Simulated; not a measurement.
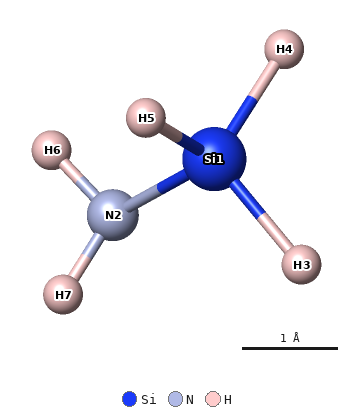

Fig. 1: The input geometry (ball-and-stick view, seen at a tilt; atoms are numbered from 1 in the order of the input).

## Run report: SiNH5, geometry relaxation

System: SiNH5.
Method: RKS PBE0-D4/def2-TZVP.

Figures and captions count atoms from 1; the log counts them from 0 in places.

Log
```
Functional definition: PBE0
  name "PBE0"
  cite "Adamo & Barone, J. Chem. Phys. 110, 6158 (1999) doi:10.1063/1.478522"
  cite "Perdew, Burke & Ernzerhof, Phys. Rev. Lett. 77, 3865 (1996) doi:10.1103/PhysRevLett.77.3865"
  parent pbe
  parameter a = 0.25
  parameter kappa = 0.804
  parameter beta = 0.06672455060314922
  exchange = (1 - a)*pbe_x(kappa = kappa, mu = beta*pi^2/3) + a*exact_x
  correlation = pbe_c(beta = beta)
643 factors; their error is unknown
mean field evaluation 1: about -9439.5352 eV, gradient 5.5e1 eV
mean field evaluation 2: about -9431.5724 eV, gradient 7.8e1 eV
mean field evaluation 4: about -9445.1925 eV, gradient 1.2e0 eV
mean field evaluation 8: about -9445.2304 eV, gradient 2.2e-2 eV
mean field -9445.23044874 eV, -347.1058167841 hartree, gradient 4.0e-5 eV, S^2 0.000000; 0 other end points of the search recorded, 0 dependent functions left out
the calculation of the forces begins
reference -9445.23047586 eV, -347.1058177808 hartree; 13, 13 occupied and 85, 85 virtual orbitals, 643 factors
relax step   1: F+E_penalty+E_count = -9445.29967438 eV  Δ(F+E_penalty+E_count) = +0.000e0 eV  max|allowed force component| = 6.245e-1 eV/Å  Δτ_max = 0.0000 Å  (23 SCF iters, accepted)
these checks for a lower state are left out or cut short: starts, cluster_reference, orbital_swaps, neighbouring_geometries, increment
643 factors; their error is unknown
mean field evaluation 16: about -9445.2096 eV, gradient 4.7e-3 eV
mean field -9445.24392204 eV, -347.1063119185 hartree, gradient 9.2e-6 eV, S^2 0.000000; 0 other end points of the search recorded, 0 dependent functions left out
the calculation of the forces begins
reference -9445.24394904 eV, -347.1063129111 hartree; 13, 13 occupied and 85, 85 virtual orbitals, 643 factors
relax step   2: F+E_penalty+E_count = -9445.31314929 eV  Δ(F+E_penalty+E_count) = -1.347e-2 eV  max|allowed force component| = 2.709e-1 eV/Å  Δτ_max = 0.0397 Å  (27 SCF iters, accepted)
these checks for a lower state are left out or cut short: starts, cluster_reference, orbital_swaps, neighbouring_geometries, increment
643 factors; their error is unknown
mean field -9445.25035947 eV, -347.1065484900 hartree, gradient 9.1e-6 eV, S^2 0.000000; 0 other end points of the search recorded, 0 dependent functions left out
the calculation of the forces begins
reference -9445.25038641 eV, -347.1065494799 hartree; 13, 13 occupied and 85, 85 virtual orbitals, 643 factors
relax step   3: F+E_penalty+E_count = -9445.31973426 eV  Δ(F+E_penalty+E_count) = -6.585e-3 eV  max|allowed force component| = 1.451e-1 eV/Å  Δτ_max = 0.0185 Å  (28 SCF iters, accepted)
these checks for a lower state are left out or cut short: starts, cluster_reference, orbital_swaps, neighbouring_geometries, increment
643 factors; their error is unknown
mean field evaluation 32: about -9445.2500 eV, gradient 1.2e-4 eV
mean field -9445.25001663 eV, -347.1065358909 hartree, gradient 8.8e-6 eV, S^2 0.000000; 0 other end points of the search recorded, 0 dependent functions left out
the calculation of the forces begins
reference -9445.25004376 eV, -347.1065368876 hartree; 13, 13 occupied and 85, 85 virtual orbitals, 643 factors
relax step   4: F+E_penalty+E_count = -9445.31932386 eV  Δ(F+E_penalty+E_count) = +4.104e-4 eV  max|allowed force component| = 1.589e-1 eV/Å  Δτ_max = 0.0747 Å  (27 SCF iters, rejected (line search))
these checks for a lower state are left out or cut short: starts, cluster_reference, orbital_swaps, neighbouring_geometries, increment
643 factors; their error is unknown
mean field -9445.25466344 eV, -347.1067066580 hartree, gradient 8.9e-6 eV, S^2 0.000000; 0 other end points of the search recorded, 0 dependent functions left out
the calculation of the forces begins
reference -9445.25469043 eV, -347.1067076496 hartree; 13, 13 occupied and 85, 85 virtual orbitals, 643 factors
relax step   5: F+E_penalty+E_count = -9445.32401917 eV  Δ(F+E_penalty+E_count) = -4.285e-3 eV  max|allowed force component| = 7.010e-2 eV/Å  Δτ_max = 0.0320 Å  (26 SCF iters, accepted)
these checks for a lower state are left out or cut short: starts, cluster_reference, orbital_swaps, neighbouring_geometries, increment
643 factors; their error is unknown
mean field -9445.25426902 eV, -347.1066921632 hartree, gradient 8.9e-6 eV, S^2 0.000000; 0 other end points of the search recorded, 0 dependent functions left out
the calculation of the forces begins
reference -9445.25429596 eV, -347.1066931534 hartree; 13, 13 occupied and 85, 85 virtual orbitals, 643 factors
relax step   6: F+E_penalty+E_count = -9445.32364824 eV  Δ(F+E_penalty+E_count) = +3.709e-4 eV  max|allowed force component| = 1.942e-1 eV/Å  Δτ_max = 0.0161 Å  (28 SCF iters, rejected (line search))
these checks for a lower state are left out or cut short: starts, cluster_reference, orbital_swaps, neighbouring_geometries, increment
643 factors; their error is unknown
mean field -9445.25508734 eV, -347.1067222361 hartree, gradient 9.0e-6 eV, S^2 0.000000; 0 other end points of the search recorded, 0 dependent functions left out
the calculation of the forces begins
reference -9445.25511432 eV, -347.1067232275 hartree; 13, 13 occupied and 85, 85 virtual orbitals, 643 factors
relax step   7: F+E_penalty+E_count = -9445.32445180 eV  Δ(F+E_penalty+E_count) = -4.326e-4 eV  max|allowed force component| = 3.662e-2 eV/Å  Δτ_max = 0.0080 Å  (28 SCF iters, accepted)
these checks for a lower state are left out or cut short: starts, cluster_reference, orbital_swaps, neighbouring_geometries, increment
643 factors; their error is unknown
mean field -9445.25517698 eV, -347.1067255301 hartree, gradient 8.9e-6 eV, S^2 0.000000; 0 other end points of the search recorded, 0 dependent functions left out
the calculation of the forces begins
reference -9445.25520396 eV, -347.1067265215 hartree; 13, 13 occupied and 85, 85 virtual orbitals, 643 factors
relax step   8: F+E_penalty+E_count = -9445.32454871 eV  Δ(F+E_penalty+E_count) = -9.691e-5 eV  max|allowed force component| = 2.533e-3 eV/Å  Δτ_max = 0.0057 Å  (28 SCF iters, accepted)
643 factors; their error is unknown
mean field evaluation 64: about -9445.2195 eV, gradient 1.9e-1 eV
```

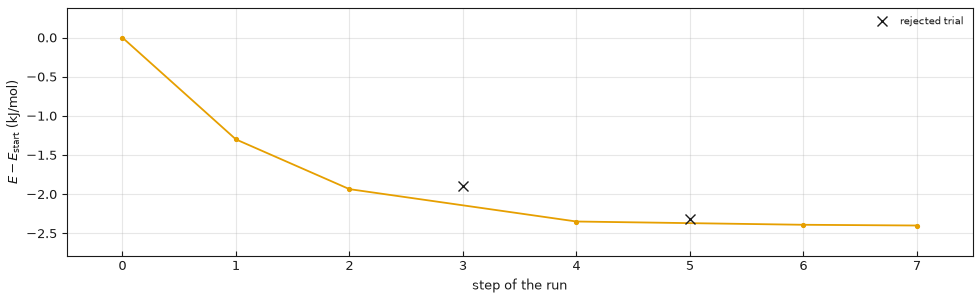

Fig. 2: Progress of the relaxation, step by step (the first geometry is step 0 here and step 1 in the log).

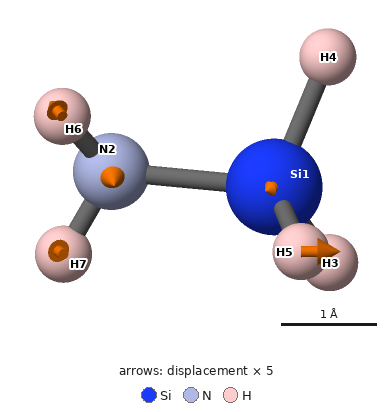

Fig. 3: The starting structure with the displacements as orange arrows, magnified 5 times (ball-and-stick view, seen at a tilt). The two geometries are laid on each other by the best rigid fit. Over 7 geometry steps the energy falls by 2.40 kJ/mol. The largest force component goes from 0.62 to 0.0025 eV/Å. The line search rejected the trial steps at points 3, 5 (counted from 0) and went back. The largest move after the best rigid fit is that of H5, 0.084 Å. Largest moves by element: H 0.084 Å, N 0.066 Å, Si 0.027 Å. Among the contacts that change: Si1–N2 1.754 → 1.720 Å, Si1–H5 1.489 → 1.494 Å, N2–H6 1.013 → 1.007 Å, Si1–H3 1.481 → 1.486 Å. Among the angles that change: Si1–N2–H6 115.4° → 119.6°, N2–Si1–H5 113.3° → 116.0°, H6–N2–H7 108.2° → 110.6°. (Atoms are counted from 1 in the order of the input.)

```
mean field -9445.25517698 eV, -347.1067255301 hartree, gradient 3.4e-5 eV, S^2 0.000000; 1 other end points of the search recorded, 0 dependent functions left out
the calculation of the forces begins
reference -9445.25520396 eV, -347.1067265215 hartree; 13, 13 occupied and 85, 85 virtual orbitals, 643 factors
Total energy: -9445.32457569 eV, -347.1092758857 hartree
Atom 0 at     0.678704    -0.614719     0.626782 Å, force     0.002180    -0.001974     0.000340 eV/Å
Atom 1 at    -0.548213     0.537186     0.271488 Å, force    -0.002533     0.002326     0.000036 eV/Å
Atom 2 at     0.251228    -1.923663     0.068730 Å, force     0.000061    -0.000083    -0.000045 eV/Å
Atom 3 at     1.935098    -0.158039    -0.021608 Å, force     0.000104    -0.000064    -0.000097 eV/Å
Atom 4 at     0.977741    -0.825749     2.075350 Å, force     0.000099    -0.000154     0.000366 eV/Å
Atom 5 at    -0.367428     1.517560     0.415909 Å, force     0.000436     0.000410    -0.000330 eV/Å
Atom 6 at    -1.509992     0.319431     0.477010 Å, force    -0.000346    -0.000461    -0.000271 eV/Å
Dipole moment:    -0.187786     0.184719     0.110806 e Å
```

Trajectory as extended XYZ (Å, eV, eV/Å), 8 frames, from step=1 to step=8
```
7
Properties=species:S:1:pos:R:3:forces:R:3 step=1 energy=-9445.29967
Si    0.6922   -0.6286    0.6077   -0.6245   0.5877  -0.1519
N    -0.5538    0.5390    0.2056    0.3220  -0.2931   0.2652
H     0.2558   -1.9330    0.0588    0.0464  -0.0878   0.0048
H     1.9441   -0.1624   -0.0315    0.0900  -0.0420   0.0025
H     0.9169   -0.7682    2.0727    0.1198  -0.1116   0.0507
H    -0.3533    1.4957    0.4695   -0.0087  -0.0601  -0.0839
H    -1.4848    0.3095    0.5309    0.0551   0.0068  -0.0875
7
Properties=species:S:1:pos:R:3:forces:R:3 step=2 energy=-9445.31315
Si    0.6793   -0.6161    0.6129   -0.2709   0.2527  -0.1116
N    -0.5590    0.5442    0.2103    0.2537  -0.2287   0.2577
H     0.2641   -1.9318    0.0673   -0.0152  -0.0188  -0.0082
H     1.9437   -0.1703   -0.0226    0.0175   0.0155  -0.0099
H     0.9457   -0.7957    2.0709    0.0053  -0.0044   0.0128
H    -0.3615    1.5050    0.4567   -0.0151  -0.0290  -0.0693
H    -1.4951    0.3166    0.5181    0.0247   0.0126  -0.0715
7
Properties=species:S:1:pos:R:3:forces:R:3 step=3 energy=-9445.31973
Si    0.6729   -0.6098    0.6159    0.1041  -0.0997  -0.0079
N    -0.5516    0.5380    0.2260   -0.0620   0.0663   0.1451
H     0.2569   -1.9270    0.0685   -0.0058   0.0072  -0.0003
H     1.9386   -0.1632   -0.0216   -0.0075   0.0054  -0.0002
H     0.9541   -0.8036    2.0718   -0.0127   0.0114  -0.0133
H    -0.3583    1.5051    0.4458   -0.0354  -0.0238  -0.0602
H    -1.4956    0.3127    0.5073    0.0192   0.0331  -0.0632
7
Properties=species:S:1:pos:R:3:forces:R:3 step=4 energy=-9445.31932 accepted=F
Si    0.6852   -0.6209    0.6288   -0.1281   0.1245   0.0464
N    -0.5467    0.5372    0.3005   -0.0730   0.0677  -0.0384
H     0.2545   -1.9296    0.0703   -0.0029   0.0284  -0.0120
H     1.9412   -0.1608   -0.0201   -0.0291   0.0009  -0.0106
H     0.9917   -0.8393    2.0745    0.0080  -0.0077  -0.0020
H    -0.3875    1.5270    0.3993    0.1589  -0.0584   0.0058
H    -1.5213    0.3383    0.4604    0.0662  -0.1555   0.0108
7
Properties=species:S:1:pos:R:3:forces:R:3 step=5 energy=-9445.32402
Si    0.6786   -0.6148    0.6247   -0.0033   0.0023  -0.0170
N    -0.5483    0.5365    0.2578   -0.0701   0.0697   0.0629
H     0.2542   -1.9251    0.0676   -0.0017  -0.0006   0.0059
H     1.9365   -0.1608   -0.0225    0.0008   0.0020   0.0057
H     0.9713   -0.8197    2.0757    0.0002  -0.0003  -0.0035
H    -0.3677    1.5155    0.4245    0.0115  -0.0632  -0.0256
H    -1.5075    0.3205    0.4860    0.0626  -0.0099  -0.0284
7
Properties=species:S:1:pos:R:3:forces:R:3 step=6 energy=-9445.32365 accepted=F
Si    0.6783   -0.6143    0.6279   -0.0280   0.0254  -0.0229
N    -0.5497    0.5386    0.2736    0.1942  -0.1857  -0.0536
H     0.2502   -1.9218    0.0684   -0.0013  -0.0106  -0.0001
H     1.9332   -0.1569   -0.0218    0.0105   0.0018  -0.0008
H     0.9778   -0.8259    2.0755    0.0026  -0.0019   0.0113
H    -0.3655    1.5147    0.4144    0.0034   0.1818   0.0279
H    -1.5071    0.3177    0.4757   -0.1815  -0.0107   0.0381
7
Properties=species:S:1:pos:R:3:forces:R:3 step=7 energy=-9445.32445
Si    0.6786   -0.6147    0.6259   -0.0016   0.0011  -0.0078
N    -0.5484    0.5370    0.2658   -0.0304   0.0301   0.0275
H     0.2524   -1.9242    0.0683   -0.0006  -0.0002   0.0026
H     1.9356   -0.1591   -0.0220    0.0004   0.0007   0.0025
H     0.9750   -0.8232    2.0755    0.0001  -0.0002  -0.0015
H    -0.3669    1.5170    0.4195   -0.0040  -0.0366  -0.0106
H    -1.5092    0.3192    0.4807    0.0361   0.0051  -0.0127
7
Properties=species:S:1:pos:R:3:forces:R:3 step=8 energy=-9445.32455
Si    0.6787   -0.6147    0.6268    0.0022  -0.0020   0.0003
N    -0.5482    0.5372    0.2715   -0.0025   0.0023   0.0000
H     0.2512   -1.9237    0.0687    0.0001  -0.0001   0.0000
H     1.9351   -0.1580   -0.0216    0.0001  -0.0001  -0.0001
H     0.9777   -0.8257    2.0753    0.0001  -0.0002   0.0004
H    -0.3674    1.5176    0.4159    0.0004   0.0004  -0.0003
H    -1.5100    0.3194    0.4770   -0.0003  -0.0005  -0.0003
```

This output came from the following input.

Input file
```yaml
crystal:
  periodic: [false, false, false]
  atoms:
    - {symbol: Si, position_ang: [0.692172, -0.628599, 0.607672]}
    - {symbol: N, position_ang: [-0.553790, 0.538966, 0.205620]}
    - {symbol: H, position_ang: [0.255834, -1.933020, 0.058832]}
    - {symbol: H, position_ang: [1.944069, -0.162365, -0.031485]}
    - {symbol: H, position_ang: [0.916944, -0.768233, 2.072663]}
    - {symbol: H, position_ang: [-0.353308, 1.495732, 0.469457]}
    - {symbol: H, position_ang: [-1.484783, 0.309525, 0.530903]}
basis:
  gaussian: {orbitals: def2-TZVP}
hamiltonian: {xc: pbe0, dispersion: d4}
relax: {f_tol: 0.005, max_steps: 200}
```

Launch command:
```bash
dft run in.yaml --threads 4 --pin off --events-out ev --progress --plain --max-ram 9574MiB
```

Results in brief

```csv
quantity,value
outcome,converged
total energy,−9445.3246 eV
mean-field energy,−9445.2552 eV
dispersion energy,−0.0694 eV
SCF solution under orbital rotations,stable
largest force (length of the vector) at the end,0.003 eV/Å
dipole moment,1.37 D
hardware,"4 threads of Intel Xeon @ 2.50GHz, 31 GiB of memory available, shared host"
wall time,6 s (CPU time 18 s)
peak memory,0.45 GiB
```
